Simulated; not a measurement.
# CrCuSe2: structure and electronic properties, part 2 of 3

Aim: for CrCuSe2, find the equilibrium cell.

DFT PBEsol, scalar-relativistic, plane waves, PAW. Earlier steps stand in the parts before.

### Step 4. Relaxing cell and atoms

input.yaml

```yaml
crystal:
  lattice:
    - [1.8404934788, 1.0626094054, 6.2668770198]
    - [-1.8404934788, 1.0626094054, 6.2668770198]
    - [0.0, -2.1252188108, 6.2668770198]
  atoms:
    - { symbol: Cr, position: [-0.0023302297, -0.0023302297, -0.0023302297], spin: 3.03 }
    - { symbol: Cu, position: [0.1401747353, 0.1401747353, 0.1401747353] }
    - { symbol: Se, position: [0.2630229679, 0.2630229679, 0.2630229679] }
    - { symbol: Se, position: [0.7431325265, 0.7431325265, 0.7431325265] }
basis:
  ecutwfc: 420
kpoints:
  mp_grid: { grid: [12, 12, 12] }
hamiltonian:
  xc: pbesol
scf:
  occupations: { method: gaussian, width: 0.01 }
output:
  forces: true
  stress: true
  eigenvalues: true
  populations: true
  write_density: true
  write_potential: true
  elf: true
  volumetric_format: npy
magnetization:
  spin_polarized: true
relax:
  adjacent_minimum: "off"
  f_tol: 0.005
  max_steps: 80
  cell: { stress_tol: 0.05 }
```

The run is started by

```console
> dft run input.yaml --threads 1 --pin off --max-ram 2560MiB --backend cpu --events-out ev --progress --plain --runs-dir out
```

Standard output:

```text
Warning: RAYON_NUM_THREADS=1 ignored (pool sized by the plan → 1); use --threads N
basis.fft_grid_basis auto: the FFT boxes are laid along the combinations [[1, -1, 0], [0, 1, 0], [0, -1, 1]] of the cell's own vectors, 3.681, 6.617 and 3.681 Å long. The dense box has 25×45×25 points. Along the cell's own vectors, as sized, it would have 45×45×45, 3.24 times as many. Of the 6 symmetry operations that the crystal satisfies within crystal.symmetry.tolerance (time reversal apart; of a slab, those that keep its plane) the dense box along the cell's own vectors carries 6, and the one as laid loses 4 of those. basis.fft_grid_basis: typed keeps the cell's own vectors: state it where this run's energies or levels are differenced outside the engine with another run's, or held beside a run that keeps those vectors. Those combinations have planes normal to reciprocal vector 3, as the cell's own vectors have. Each planar average written beside output.write_density, output.write_potential has a row for each plane of the box: 25. The volumetric files lie along those combinations, not along the cell's own vectors: a cube or XSF file states them, and fields.json those of NumPy files.
Engine: dft, x86_64-unknown-linux-gnu
Pseudopotentials: kind: paw
Pseudopotential: Cr, paw, valence charge 14, recommended cutoff 420 eV (normal), Cr.paw
Pseudopotential: Cu, paw, valence charge 19, recommended cutoff 420 eV (normal), Cu.paw
Pseudopotential: Se, paw, valence charge 16, recommended cutoff 420 eV (normal), Se.paw
Functional definition: PBEsol
  exchange = pbesol_x
  correlation = pbesol_c
Crystal: 4 atoms, lattice volume = 73.538 Å³
Basis set: ecut = 420 eV, 1431 PW (Γ), FFT grids on a1−a2, a2, −a2+a3, exchange–correlation on 50×90×50 points (8 copies of the dense FFT grid, shifted against one another)
Bands: 41, of which v1, the nominal top of the filled ones, is band 33 counted from 1 (32 counted from 0)
Symmetry: 6 space group operations
Space group: R3m (ITA 160), of the structure as read, at distance tolerance 4.2e-5 Å
Magnetic group: BNS 160.65 (UNI 1295), of the structure as read, at distance tolerance 4.2e-5 Å
k-points: 189 of 1728 (time reversal used)
Non-local potential: Cr, projectors of the file, l = 0: 3, l = 1: 2, l = 2: 3, l = 3: 1
Non-local potential: Cu, projectors of the file, l = 0: 3, l = 1: 2, l = 2: 3, l = 3: 1
Non-local potential: Se, projectors of the file, l = 0: 2, l = 1: 2, l = 2: 3, l = 3: 1
PAW form: soft (Blöchl's): semilocal exchange-correlation on the pseudo side does not see the compensation charge
PAW frozen core: Cr, regenerated for the run's functional, and the local potential with it (the file was generated under x = pbe(κ = 0.804, μ = 0.2195149727645171), c = pbe(β = 0.06672455060314922))
PAW frozen core: Cu, regenerated for the run's functional, and the local potential with it (the file was generated under x = pbe(κ = 0.804, μ = 0.2195149727645171), c = pbe(β = 0.06672455060314922))
PAW frozen core: Se, regenerated for the run's functional, and the local potential with it (the file was generated under x = pbe(κ = 0.804, μ = 0.2195149727645171), c = pbe(β = 0.06672455060314922))
PAW one-centre angular grid: Cr, 590 points (default); XC on 64 Gauss nodes
PAW one-centre angular grid: Cu, 590 points (default); XC on 64 Gauss nodes
PAW one-centre angular grid: Se, 590 points (default); XC on 64 Gauss nodes
Initial density: superposition of atomic densities (chi_scale 0.1, normalization cell, long waves kept (reshape's long-wave potential 0.09 eV rms))
Starting moments: Σ|m| = 3.03 μB on 1 of 4 sites
Initial wavefunctions: pseudopotential atomic-orbital guess
Functional: x = pbesol(κ = 0.804, μ = 0.12345679012345678), c = pbesol(β = 0.046)
SCF iter   1: F=—  HF=-20788.768227 eV  |F-HF|=—  |Δ(HF+E_count)|=         —  Δρ=6.61e-2 (↑6.61e-2 ↓5.14e-2)  dr2=1.35e1  dr2_m=1.53e-1  M=2.736 μB ∫|m|=3.099 μB  β_m=0.30  ethr=3.10e-3  ⟨swp⟩=5.3  Hψ=52154  notcnv=0
Mixer restart at iter 1: flushing history
preconditioner: auto → Kerker (q_TF=auto, 2.673 Å⁻¹)  [metal: Δε(μ)=0.001 eV  Ē_g=8.276 eV  σ=0.010 eV  W_gap=0.05  n_scr=28 (ndim 8)  ℏωp=23.3 eV  f_vac=0.041  D(μ)=4.18/eV (n_scr^D=36)]
spin=Collinear: Kerker preconditioning applied to the charge; magnetization (m = ρ↑ − ρ↓) channel mixes plain (no charge-response kernel on spin).
SCF iter   2: F=—  HF=-20788.308713 eV  |F-HF|=—  |Δ(HF+E_count)|=   4.60e-1  Δρ=3.01e-2 (↑3.01e-2 ↓2.41e-2)  dr2=1.99e0  dr2_m=1.04e-1  M=2.969 μB ∫|m|=3.161 μB  β_m=0.29  ethr=3.10e-3  ⟨swp⟩=2.2  Hψ=32850  notcnv=0  defer=1300
SCF iter   3: F=—  HF=-20787.931823 eV  |F-HF|=—  |Δ(HF+E_count)|=   3.77e-1  Δρ=1.77e-2 (↑1.77e-2 ↓1.56e-2)  dr2=1.67e0  dr2_m=5.78e-2  M=2.946 μB ∫|m|=3.167 μB  β_m=0.39  ethr=3.07e-3  ⟨swp⟩=2.0  Hψ=23036  notcnv=0  defer=1300
SCF iter   4: F=—  HF=-20787.657624 eV  |F-HF|=—  |Δ(HF+E_count)|=   2.74e-1  Δρ=7.54e-3 (↑6.43e-3 ↓7.54e-3)  dr2=3.36e-1  dr2_m=9.58e-3  M=3.004 μB ∫|m|=3.255 μB  β_m=0.49  ethr=2.57e-3  ⟨swp⟩=2.0  Hψ=17618  notcnv=0  defer=1296
SCF iter   5: F=—  HF=-20787.650834 eV  |F-HF|=—  |Δ(HF+E_count)|=   6.79e-3  Δρ=5.64e-3 (↑3.50e-3 ↓5.64e-3)  dr2=6.63e-2  dr2_m=1.31e-3  M=3.000 μB ∫|m|=3.304 μB  β_m=0.74  ethr=5.16e-4  ⟨swp⟩=2.1  Hψ=21078  notcnv=0  defer=1292
SCF iter   6: F=—  HF=-20787.653274 eV  |F-HF|=—  |Δ(HF+E_count)|=         —  Δρ=2.40e-3 (↑2.40e-3 ↓1.45e-3)  dr2=7.99e-3  dr2_m=1.69e-3  M=3.001 μB ∫|m|=3.336 μB  β_m=0.74  ethr=1.02e-4  ⟨swp⟩=2.0  Hψ=21612  notcnv=0  defer=1279
Mixer restart at iter 6: flushing history
SCF iter   7: F=—  HF=-20787.654011 eV  |F-HF|=—  |Δ(HF+E_count)|=   7.37e-4  Δρ=1.93e-3 (↑1.93e-3 ↓1.88e-3)  dr2=1.02e-2  dr2_m=1.10e-4  M=3.002 μB ∫|m|=3.338 μB  β_m=0.73  ethr=1.23e-5  ⟨swp⟩=2.1  Hψ=23862  notcnv=0  defer=1275
SCF iter   8: F=—  HF=-20787.654388 eV  |F-HF|=—  |Δ(HF+E_count)|=   3.77e-4  Δρ=1.77e-3 (↑1.77e-3 ↓1.65e-3)  dr2=6.90e-3  dr2_m=1.05e-5  M=3.001 μB ∫|m|=3.337 μB  β_m=0.58  ethr=1.23e-5  ⟨swp⟩=2.1  Hψ=29894  notcnv=0  defer=1275
SCF iter   9: F=—  HF=-20787.653008 eV  |F-HF|=—  |Δ(HF+E_count)|=   1.38e-3  Δρ=4.45e-4 (↑4.45e-4 ↓4.23e-4)  dr2=1.78e-3  dr2_m=7.74e-7  M=3.002 μB ∫|m|=3.339 μB  β_m=0.68  ethr=1.06e-5  ⟨swp⟩=2.0  Hψ=21718  notcnv=0  defer=1275
SCF iter  10: F=—  HF=-20787.652867 eV  |F-HF|=—  |Δ(HF+E_count)|=   1.40e-4  Δρ=5.10e-4 (↑5.10e-4 ↓1.63e-4)  dr2=3.02e-4  dr2_m=3.20e-5  M=3.002 μB ∫|m|=3.338 μB  β_m=0.69  ethr=2.74e-6  ⟨swp⟩=2.0  Hψ=19632  notcnv=0  defer=1275
SCF iter  11: F=—  HF=-20787.652926 eV  |F-HF|=—  |Δ(HF+E_count)|=   5.88e-5  Δρ=2.28e-4 (↑2.22e-4 ↓2.28e-4)  dr2=1.33e-4  dr2_m=2.16e-7  M=3.002 μB ∫|m|=3.339 μB  β_m=0.83  ethr=4.65e-7  ⟨swp⟩=2.0  Hψ=23972  notcnv=0  defer=1275
SCF iter  12: F=—  HF=-20787.652924 eV  |F-HF|=—  |Δ(HF+E_count)|=   2.31e-6  Δρ=1.17e-4 (↑1.17e-4 ↓6.91e-5)  dr2=2.98e-5  dr2_m=7.18e-7  M=3.002 μB ∫|m|=3.339 μB  β_m=0.73  ethr=2.04e-7  ⟨swp⟩=2.0  Hψ=24878  notcnv=0  defer=1275
SCF iter  13: F=—  HF=-20787.652929 eV  |F-HF|=—  |Δ(HF+E_count)|=   4.84e-6  Δρ=2.39e-5 (↑2.39e-5 ↓1.82e-5)  dr2=1.50e-6  dr2_m=2.27e-8  M=3.002 μB ∫|m|=3.339 μB  β_m=0.86  ethr=4.59e-8  ⟨swp⟩=2.0  Hψ=25891  notcnv=0  defer=1275
SCF iter  14: F=—  HF=-20787.652929 eV  |F-HF|=—  |Δ(HF+E_count)|=   6.96e-7  Δρ=8.27e-6 (↑8.27e-6 ↓6.83e-6)  dr2=3.08e-7  dr2_m=1.68e-9  M=3.002 μB ∫|m|=3.339 μB  β_m=0.93  ethr=2.31e-9  ⟨swp⟩=2.0  Hψ=20040  notcnv=0  defer=1275
SCF iter  15: F=—  HF=-20787.652929 eV  |F-HF|=—  |Δ(HF+E_count)|=   4.55e-8  Δρ=6.57e-6 (↑6.57e-6 ↓5.90e-6)  dr2=1.48e-7  dr2_m=3.17e-10  M=3.002 μB ∫|m|=3.339 μB  β_m=0.97  ethr=4.74e-10  ⟨swp⟩=2.5  Hψ=23051  notcnv=0  defer=1275
SCF iter  16: F=-20787.652929 eV  HF=-20787.652929 eV  |F-HF|=4.44e-8  |Δ(HF+E_count)|=   8.37e-9  Δρ=4.28e-6 (↑4.28e-6 ↓2.30e-6)  dr2=4.37e-8  dr2_m=8.64e-10  M=3.002 μB ∫|m|=3.339 μB  ethr=1.54e-10  ⟨swp⟩=11.8  Hψ=107549  notcnv=0
SCF 1 converged in 16 iterations: F = -20787.652929 eV  dr2 = 4.37e-8
relax step   1: F+E_penalty+E_count = -20787.65292925 eV  Δ(F+E_penalty+E_count) = +0.000e0 eV  max|allowed force component| = 2.858e-2 eV/Å  Δτ_max = 0.0000 Å  P = -0.152 GPa  Ω = 73.538 Å³  (16 SCF iters, dr2 threshold 1.00e-7 eV, accepted)
[... 14 lines left out ...]
relax step   2: F+E_penalty+E_count = -20787.65306391 eV  Δ(F+E_penalty+E_count) = -1.347e-4 eV  max|allowed force component| = 1.155e-2 eV/Å  Δτ_max = 0.0014 Å  P = -0.053 GPa  Ω = 73.450 Å³  energy of the carried Pulay correction = +2.575e-5 eV  (6 SCF iters, dr2 threshold 1.36e-7 eV, accepted)
[... 13 lines left out ...]
relax step   3: F+E_penalty+E_count = -20787.65310448 eV  Δ(F+E_penalty+E_count) = -4.057e-5 eV  max|allowed force component| = 4.535e-3 eV/Å  Δτ_max = 0.0012 Å  P = +0.005 GPa  Ω = 73.406 Å³  energy of the carried Pulay correction = +3.868e-5 eV  (6 SCF iters, dr2 threshold 2.63e-8 eV, accepted)
[... 13 lines left out ...]
relax step   4: F+E_penalty+E_count = -20787.65306412 eV  Δ(F+E_penalty+E_count) = +4.036e-5 eV  max|allowed force component| = 4.557e-3 eV/Å  Δτ_max = 0.0000 Å  P = +0.005 GPa  Ω = 73.406 Å³  stress off target by 6.20e-3 GPa  SCF on the basis re-selected at this cell (its energy is not comparable with the rows above)  (7 SCF iters)
basis re-selected at this cell: Δ(F+E_penalty+E_count) = +4.036e-5 eV, ΔP = -0.000 GPa vs the last step (what re-selecting the basis moved, of the pressure what is left beyond the Pulay correction that the steps carried, after the strain that the cell walked since its last selection, with what the two solves' SCF thresholds leave and, on support functions, any second-order correction that the steps lacked; it is no measure of the basis error at this ecutwfc). This SCF's stress stands 6.20e-3 GPa from its target on what of the cell is left free (relax.cell.stress_tol is 5.00e-2 GPa) and its largest allowed force component is 4.56e-3 eV/Å (relax.f_tol is 5.00e-3 eV/Å): within both
SCF converged after 7 iterations
Magnetization: 3.0021 μB (34.0011 up, 30.9989 down)
Absolute magnetization: 3.3471 μB (∫|ρ↑−ρ↓|, with the PAW one-centre terms)
Spin contamination: 0.1000 ħ² per cell (⟨S²⟩ above its minimum at these occupations)
Per-site moments (μB) at R_I (Å): [(2.7515132791539347, 1.023002309299215), (0.007250188813826977, 0.9514025388227014), (-0.07356000567052443, 0.9514025388227014), (-0.02487862232191834, 1.0050393050858693)]
Free energy (F): -20787.653064 eV
Harris-Foulkes:  -20787.653064 eV  (|F-HF|=7.28e-12)
Internal energy: -20787.653038 eV  (E = F + TS)
E sigma→0 (E₀):  -20787.653051 eV
Entropy (-TS):   -0.000026 eV (-0.007 meV/atom)
Fermi energy:    11.555788 eV
--- Per-component energies (eV) ---
  E_band       = -1385.330571
  E_kinetic    = 881.757095
  E_local      = -11383.477807  (includes V_loc(G=0)·N_el)
  E_nonlocal   = -700.857802
  E_hartree    = 5287.152951
  E_xc         = -433.072882
  E_vxc        = -487.600264  (∫ρ·V_xc dr)
  E_paw        = -6539.384013  (= ΣΔE_a)
  E_vpaw       = -269.457231  (= ΣTr[D̂ρ^β])
  E_aug_tail   = -0.000488  (compensation charges beyond the density's cutoff)
  E_ewald      = -7902.153195
  E_core_change = 2.383103  (= ΣΔE_core)
  E_smearing   = -0.000026  (= −TS)
  E_closure    = -0.000000  (closes the sum)
  Σ components = -20787.653064   (vs F -20787.653064, Δ=0.00e0)
--- Forces (eV/Å), atoms counted from 1 ---
  atom   1  Cr    -0.00000000    -0.00000000    -0.00269147
  atom   2  Cu    -0.00000000     0.00000000    -0.00341167
  atom   3  Se    -0.00000000    -0.00000000     0.00154606
  atom   4  Se    -0.00000000     0.00000000     0.00455762
  max |Σ_I F_I| component: 5.48e-7 eV/Å
--- Stress (GPa, compression-positive) ---
        0.006197       0.000000       0.000000
        0.000000       0.006197      -0.000000
        0.000000      -0.000000       0.003234
  P = ⅓ Tr σ = 0.0052 GPa (0.052 kbar)
--- Band table (eV; the first three rows and the last of 378) ---
  k-point 0 ↑: bands = ["-100.5359", "-61.2580", "-58.1692", "-58.0441", "-58.0441", "-36.6894", "-36.6894", "-36.6767", "-36.6767", "-36.6660", "-36.3742", "-36.3691", "-36.3691", "-36.3539", "-36.3539", "-32.7382", "-32.7365", "-32.7365", "-3.4184", "-1.8905", "4.7509", "7.3442", "7.3442", "7.6620", "8.3344", "8.3344", "8.8646", "8.8646", "9.8178", "9.8178", "10.0593", "11.2104", "11.5613", "11.5613", "13.2222", "13.2222", "13.6995", "15.8004", "18.0435", "18.0435", "18.9609"]
[... 3 lines left out ...]
--- Relaxed structure (3 steps of the walk, 3 accepted, 1 SCFs on fresh bases) ---
  F+E_penalty+E_count = -20787.65306412 eV   max|allowed force component| = 4.557e-3 eV/Å   (the final SCF, on the basis selected at the relaxed cell)
  cell:  # Å, volume = 73.4059 Å³
    - [1.8397481967075602, 1.0621791166102386, 6.260713421039024]
    - [-1.8397481967075602, 1.0621791166102386, 6.260713421039024]
    - [-6.513025183770553e-35, -2.124358233220477, 6.260713421039024]
  atoms:
    - { symbol: Cr, position: [-0.0022878126161405246, -0.0022878126161405246, -0.0022878126161405246] }
    - { symbol: Cu, position: [0.1401146467534639, 0.1401146467534639, 0.1401146467534639] }
    - { symbol: Se, position: [0.2629137721372272, 0.2629137721372272, 0.2629137721372272] }
    - { symbol: Se, position: [0.7432593937254492, 0.7432593937254492, 0.7432593937254492] }
--- Löwdin populations: 4 sites ---
  site symbol       q [e]    m [muB]
     0     Cr     13.4159     3.1139
     1     Cu     18.4144     0.0159
     2     Se     16.3641    -0.1389
     3     Se     16.5220    -0.0263
  spilling = 0.004364 (of n_electrons = 65.000000)
```

Run time: 13 min. Hardware: 1 thread of AMD EPYC 7R43 (Zen 3), shared host; peak memory 1 GiB.

Step by step:

| step | energy from step 1 (eV/cell) | largest force component (eV/Å) | pressure (GPa) | volume (Å³) |
| --- | --- | --- | --- | --- |
| 1 | 0.0000 | 0.0286 | -0.15 | 73.54 |
| 2 | -0.0001 | 0.0115 | -0.05 | 73.45 |
| 3 | -0.0002 | 0.0045 | 0.01 | 73.41 |
| 4 | -0.0001 | 0.0046 | 0.01 | 73.41 |

Step 1 is the start. Step 4 repeats the geometry before it on a plane-wave basis chosen anew for that cell, so its energy need not be comparable with the rows above.

Lengths and angles in the start's conventional setting:

|  | before | after | change |
| --- | --- | --- | --- |
| a (Å) | 3.681 | 3.679 | 0.0 % |
| b (Å) | 3.681 | 3.679 | 0.0 % |
| c (Å) | 18.801 | 18.782 | -0.1 % |
| volume (Å³/atom) | 18.38 | 18.35 | -0.2 % |
| shortest distance (Å) | 2.310 | 2.306 | -0.1 % |
| space group (0.01 Å) | R3m | R3m | same |

Forces and stress were held to the start's 6 operations: a distortion of lower symmetry was not tested.

By site:

```
atom  moment in the atom's sphere (μB)  Löwdin electrons
 Cr1                              2.75             13.42
 Cu2                              0.01             18.41
 Se3                             -0.07             16.36
 Se4                             -0.02             16.52
```

The Löwdin counts miss 0.28 of the 65 electrons, which the atomic orbitals do not span, so they are no charges.

Axes a, b and c in the maps are those of this run's conventional cell (a, b, c = 3.679, 3.679, 18.782 Å).

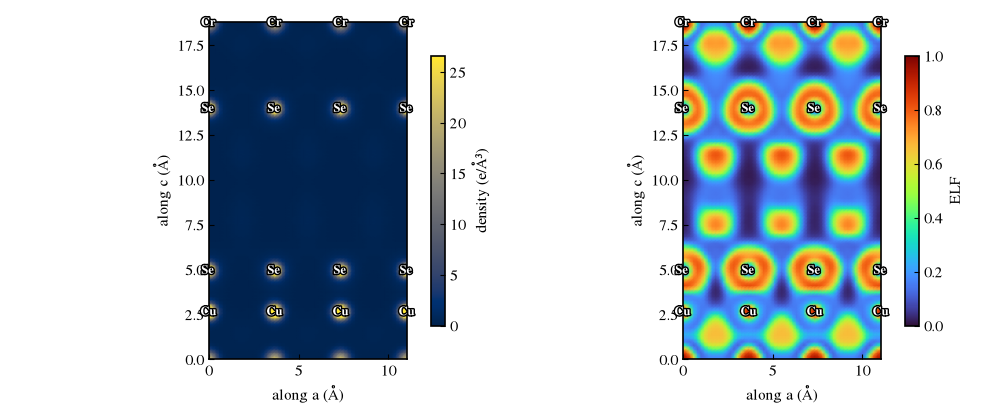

Density (left) and ELF (right) in a lattice plane of the grid's cell (edges 3.68 and 18.78 Å, at 0.000 of the third edge), which holds Cr and Cu and Se. Only atoms in the plane are labelled; the density scale stops at 26.59 e/Å³. Both are smooth fields of the valence electrons: close to the nuclei they are not physical.

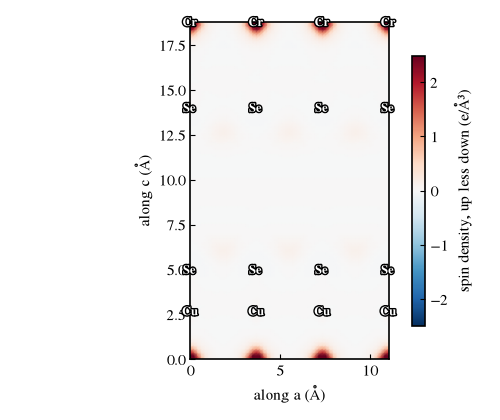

Spin density in a lattice plane of the grid's cell (edges 3.68 and 18.78 Å, at 0.000 of the third edge), which holds Cr and Cu and Se.

The highest ELF values outside the cores: 0.83 on the Se–Cr line, 1.0 Å from Se; 0.82 on the Se–Cu line, 0.8 Å from Se; 0.81 in the shell around Se, 0.8 Å from Se.

(Continued in part 3 of 3.)
